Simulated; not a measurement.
# In9P9H24: single-point calculation

System: In9P9H24 (In9P9 wurtzite hole rod).
Method: RKS PBE0-D4/def2-SVP.

The geometry comes from this level: PBE-D4/def2-SVP. Figures and captions count atoms from 1; the log counts them from 0 in places.

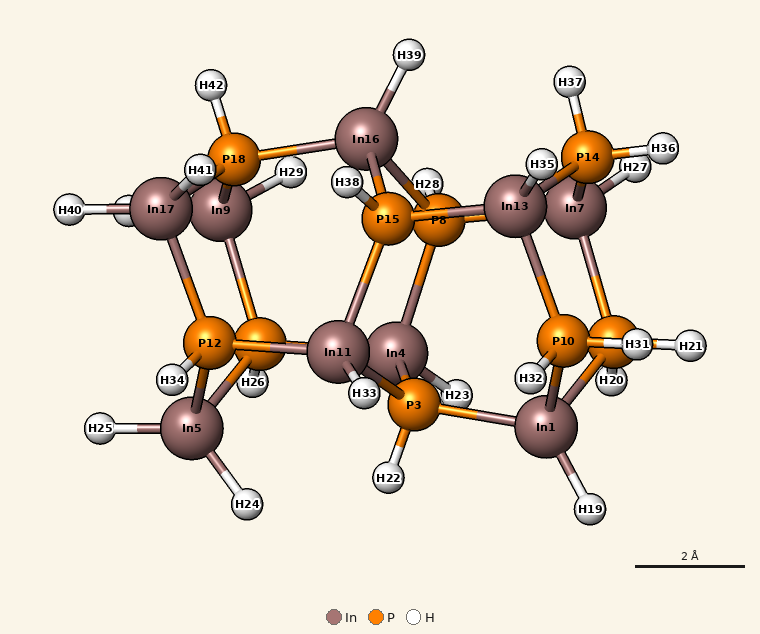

**Figure 1.** The structure as given in the input (ball-and-stick view, seen at a tilt; atoms are numbered from 1 in the order of the input). Sticks mark near contacts.

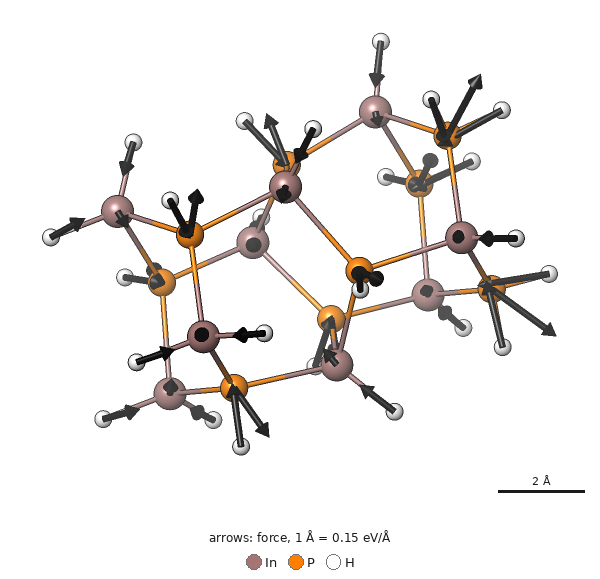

**Figure 2.** Forces on the atoms as black arrows (ball-and-stick view, seen at a tilt). The largest act on P2, P10, P14 (0.28 eV/Å); H21, H31, H36 (0.26 eV/Å); H20, H32, H37 (0.25 eV/Å); H22, H26, H28, H34, H38, H42 (0.24 eV/Å), among others. Atoms are counted from 1 in the order of the input and aren't labelled in the picture. The geometry is not a stationary point of this energy.

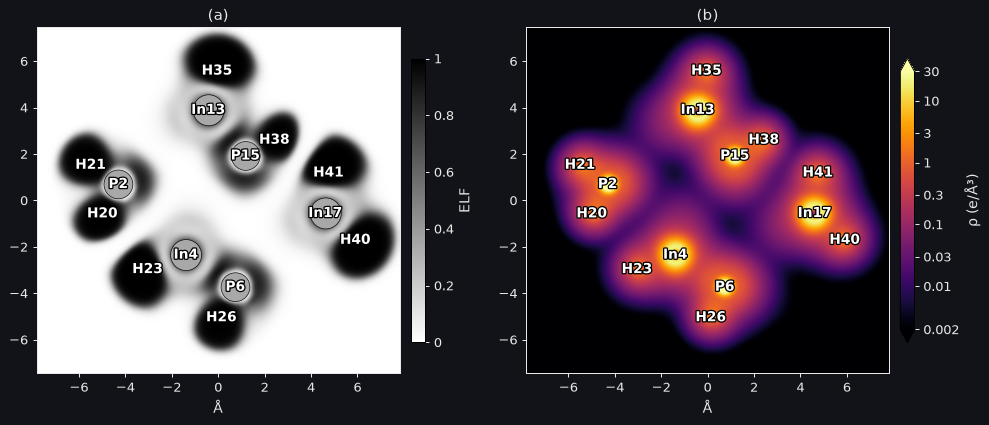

**Figure 3.** (a) electron localisation function; (b) total electron density on the plane of atoms In4, P6 and H26. Grey discs, where drawn, cover atomic cores.

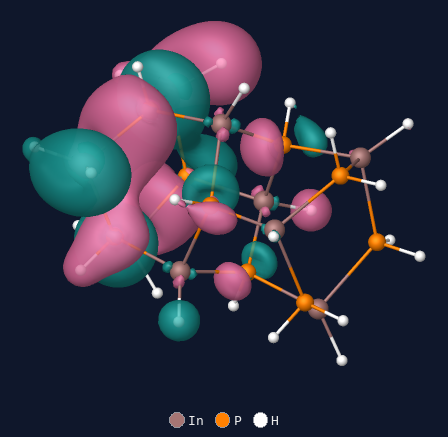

**Figure 4.** The HOMO at ±0.05 Å⁻³ᐟ² (teal and pink are the two phases), seen at a tilt. It lies mainly on P18 (25 %), In5 (10 %), In17 (10 %) and In9 (10 %). Its energy is −6.64 eV.

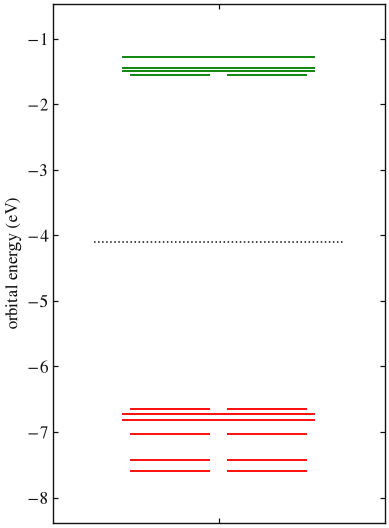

**Figure 5.** Orbital energies near the frontier; the dotted line parts filled from empty levels, and levels within 0.02 eV of each other stand side by side. Highest filled −6.64 eV, lowest empty −1.55 eV, 5.09 eV apart.

These pictures come from the run below.

**Input**
```yaml
crystal:
  periodic: [false, false, false]
  atoms:
    - {symbol: In, position_ang: [-0.000657, -2.702658, -2.869268]}
    - {symbol: P, position_ang: [-1.960811, -1.133534, -3.682381]}
    - {symbol: P, position_ang: [-0.000717, -2.276132, -0.370906]}
    - {symbol: In, position_ang: [-2.275534, -1.312605, 0.516109]}
    - {symbol: In, position_ang: [-0.000963, -2.688811, 3.852687]}
    - {symbol: P, position_ang: [-1.959746, -1.129097, 3.027029]}
    - {symbol: In, position_ang: [-2.338619, 1.349515, -2.871668]}
    - {symbol: P, position_ang: [-1.970412, 1.138248, -0.372953]}
    - {symbol: In, position_ang: [-2.329734, 1.348088, 3.850494]}
    - {symbol: P, position_ang: [1.960397, -1.134602, -3.682216]}
    - {symbol: In, position_ang: [2.274668, -1.314098, 0.516244]}
    - {symbol: P, position_ang: [1.958854, -1.130329, 3.027143]}
    - {symbol: In, position_ang: [2.339447, 1.348297, -2.871594]}
    - {symbol: P, position_ang: [0.000665, 2.262545, -3.683811]}
    - {symbol: P, position_ang: [1.971212, 1.136970, -0.372886]}
    - {symbol: In, position_ang: [0.000886, 2.627306, 0.513973]}
    - {symbol: In, position_ang: [2.330375, 1.346606, 3.850676]}
    - {symbol: P, position_ang: [0.000645, 2.264313, 3.025208]}
    - {symbol: H, position_ang: [-0.001050, -4.227666, -3.693626]}
    - {symbol: H, position_ang: [-3.165926, -1.828726, -3.345547]}
    - {symbol: H, position_ang: [-2.092352, -1.210084, -5.107633]}
    - {symbol: H, position_ang: [-0.001239, -3.620618, 0.126898]}
    - {symbol: H, position_ang: [-3.613491, -2.084824, -0.298993]}
    - {symbol: H, position_ang: [-0.001308, -4.096044, 2.811220]}
    - {symbol: H, position_ang: [-0.001022, -2.679648, 5.591704]}
    - {symbol: H, position_ang: [-3.146304, -1.813277, 3.458939]}
    - {symbol: H, position_ang: [-3.658873, 2.111553, -3.697149]}
    - {symbol: H, position_ang: [-3.134781, 1.811391, 0.123608]}
    - {symbol: H, position_ang: [-3.547931, 2.051219, 2.808153]}
    - {symbol: H, position_ang: [-2.322530, 1.344791, 5.589527]}
    - {symbol: H, position_ang: [2.092249, -1.211537, -5.107425]}
    - {symbol: H, position_ang: [3.165075, -1.830342, -3.344926]}
    - {symbol: H, position_ang: [3.612209, -2.087206, -0.298695]}
    - {symbol: H, position_ang: [3.144936, -1.815281, 3.459145]}
    - {symbol: H, position_ang: [3.660027, 2.109748, -3.697101]}
    - {symbol: H, position_ang: [0.000780, 2.415189, -5.108992]}
    - {symbol: H, position_ang: [0.001051, 3.653672, -3.346515]}
    - {symbol: H, position_ang: [3.135980, 1.809452, 0.123641]}
    - {symbol: H, position_ang: [0.001402, 4.171600, -0.302194]}
    - {symbol: H, position_ang: [2.322975, 1.343289, 5.589708]}
    - {symbol: H, position_ang: [3.549109, 2.048975, 2.808468]}
    - {symbol: H, position_ang: [0.001050, 3.634363, 3.455924]}
basis:
  gaussian: {orbitals: def2-SVP, fitting: {mean_field: def2-universal-jkfit}, initial_orbitals: start.molden}
hamiltonian: {xc: pbe0, dispersion: d4}
scf: {omitted_lower_state_checks: [starts]}
output: {forces: true, orbitals: {seedname: orbitals}}
```

Run as:
```bash
dft run in.yaml --threads 2 --pin off --events-out ev --progress --plain --max-ram 32768MiB --backend cuda --devices 0, --max-vram 18GiB
```

**Log**
```
Functional definition: PBE0
  name "PBE0"
  cite "Adamo & Barone, J. Chem. Phys. 110, 6158 (1999) doi:10.1063/1.478522"
  cite "Perdew, Burke & Ernzerhof, Phys. Rev. Lett. 77, 3865 (1996) doi:10.1103/PhysRevLett.77.3865"
  parent pbe
  parameter a = 0.25
  parameter kappa = 0.804
  parameter beta = 0.06672455060314922
  exchange = (1 - a)*pbe_x(kappa = kappa, mu = beta*pi^2/3) + a*exact_x
  correlation = pbe_c(beta = beta)
these checks for a lower state are left out or cut short: starts
3546 factors; integrals over basis functions are off by at most 3.4e-1 eV
mean field evaluation 1: about -130504.4283 eV, gradient 1.4e1 eV
mean field evaluation 2: about -130504.9943 eV, gradient 5.4e-1 eV
mean field evaluation 4: about -130505.0020 eV, gradient 2.4e-3 eV
mean field -130505.00204638 eV, -4795.9703657368 hartree, gradient 9.2e-6 eV, S^2 0.000000; 0 other end points of the search recorded, 0 dependent functions left out
the calculation of the forces begins
reference -130505.00214344 eV, -4795.9703693039 hartree; 174, 174 occupied and 342, 342 virtual orbitals, 3546 factors
Total energy: -130507.80713531 eV, -4796.0734508537 hartree
Atom 0 at    -0.000657    -2.702658    -2.869268 Å, force    -0.000113     0.057547     0.010803 eV/Å
Atom 1 at    -1.960811    -1.133534    -3.682381 Å, force    -0.210406    -0.121451    -0.145831 eV/Å
Atom 2 at    -0.000717    -2.276132    -0.370906 Å, force    -0.000093    -0.201171    -0.009957 eV/Å
Atom 3 at    -2.275534    -1.312605     0.516109 Å, force     0.065071     0.037683     0.021809 eV/Å
Atom 4 at    -0.000963    -2.688811     3.852687 Å, force     0.000073     0.072237    -0.010761 eV/Å
Atom 5 at    -1.959746    -1.129097     3.027029 Å, force    -0.184465    -0.106362    -0.042952 eV/Å
Atom 6 at    -2.338619     1.349515    -2.871668 Å, force     0.049660    -0.028761     0.011277 eV/Å
Atom 7 at    -1.970412     1.138248    -0.372953 Å, force    -0.174163     0.100720    -0.009821 eV/Å
Atom 8 at    -2.329734     1.348088     3.850494 Å, force     0.062479    -0.036123    -0.010472 eV/Å
Atom 9 at     1.960397    -1.134602    -3.682216 Å, force     0.210623    -0.121659    -0.145804 eV/Å
Atom 10 at     2.274668    -1.314098     0.516244 Å, force    -0.064966     0.037672     0.021919 eV/Å
Atom 11 at     1.958854    -1.130329     3.027143 Å, force     0.184401    -0.106426    -0.042859 eV/Å
Atom 12 at     2.339447     1.348297    -2.871594 Å, force    -0.049780    -0.028824     0.011139 eV/Å
Atom 13 at     0.000665     2.262545    -3.683811 Å, force     0.000128     0.242568    -0.145454 eV/Å
Atom 14 at     1.971212     1.136970    -0.372886 Å, force     0.174237     0.100749    -0.009857 eV/Å
Atom 15 at     0.000886     2.627306     0.513973 Å, force    -0.000156    -0.074921     0.021737 eV/Å
Atom 16 at     2.330375     1.346606     3.850676 Å, force    -0.062593    -0.036135    -0.010404 eV/Å
Atom 17 at     0.000645     2.264313     3.025208 Å, force     0.000060     0.212689    -0.043140 eV/Å
Atom 18 at    -0.001050    -4.227666    -3.693626 Å, force     0.000055     0.150162     0.089682 eV/Å
Atom 19 at    -3.165926    -1.828726    -3.345547 Å, force     0.214053     0.123822    -0.045701 eV/Å
Atom 20 at    -2.092352    -1.210084    -5.107633 Å, force     0.046430     0.026650     0.257751 eV/Å
Atom 21 at    -0.001239    -3.620618     0.126898 Å, force     0.000210     0.221381    -0.080213 eV/Å
Atom 22 at    -3.613491    -2.084824    -0.298993 Å, force     0.119154     0.068705     0.077355 eV/Å
Atom 23 at    -0.001308    -4.096044     2.811220 Å, force    -0.000023     0.102546     0.087337 eV/Å
Atom 24 at    -0.001022    -2.679648     5.591704 Å, force    -0.000005    -0.020041    -0.144285 eV/Å
Atom 25 at    -3.146304    -1.813277     3.458939 Å, force     0.195863     0.112956    -0.065785 eV/Å
Atom 26 at    -3.658873     2.111553    -3.697149 Å, force     0.129999    -0.074989     0.089681 eV/Å
Atom 27 at    -3.134781     1.811391     0.123608 Å, force     0.191614    -0.110838    -0.080012 eV/Å
Atom 28 at    -3.547931     2.051219     2.808153 Å, force     0.088759    -0.051214     0.087318 eV/Å
Atom 29 at    -2.322530     1.344791     5.589527 Å, force    -0.017213     0.009903    -0.144308 eV/Å
Atom 30 at     2.092249    -1.211537    -5.107425 Å, force    -0.046489     0.026803     0.257879 eV/Å
Atom 31 at     3.165075    -1.830342    -3.344926 Å, force    -0.214073     0.123889    -0.045855 eV/Å
Atom 32 at     3.612209    -2.087206    -0.298695 Å, force    -0.119125     0.068808     0.077292 eV/Å
Atom 33 at     3.144936    -1.815281     3.459145 Å, force    -0.195803     0.113117    -0.065854 eV/Å
Atom 34 at     3.660027     2.109748    -3.697101 Å, force    -0.130012    -0.075000     0.089748 eV/Å
Atom 35 at     0.000780     2.415189    -5.108992 Å, force    -0.000039    -0.053722     0.257317 eV/Å
Atom 36 at     0.001051     3.653672    -3.346515 Å, force    -0.000110    -0.246926    -0.045773 eV/Å
Atom 37 at     3.135980     1.809452     0.123641 Å, force    -0.191680    -0.110866    -0.079921 eV/Å
Atom 38 at     0.001402     4.171600    -0.302194 Å, force    -0.000040    -0.137748     0.077558 eV/Å
Atom 39 at     2.322975     1.343289     5.589708 Å, force     0.017267     0.009884    -0.144300 eV/Å
Atom 40 at     3.549109     2.048975     2.808468 Å, force    -0.088735    -0.051117     0.087233 eV/Å
Atom 41 at     0.001050     3.634363     3.455924 Å, force    -0.000054    -0.226201    -0.065513 eV/Å
Dipole moment:     0.000109    -0.001512    -2.670304 e Å
Checks for a lower state left out: starts
```

**Summary**

- outcome: converged
- total energy: −130507.8071 eV
- mean-field energy: −130505.0021 eV
- dispersion energy: −2.8050 eV
- SCF solution under orbital rotations: stable
- HOMO: −6.64 eV
- LUMO: −1.55 eV
- largest force (length of the vector): 0.284 eV/Å
- dipole moment: 12.83 D
- hardware: 2 CPU threads and a GPU, shared host
- wall time: 14 s (CPU time 15 s)
- peak memory: 2.2 GiB

Hardware: one NVIDIA H100 GPU, with 2 threads of AMD EPYC 7R13. The machine and GPU were shared, and the program was a development build.
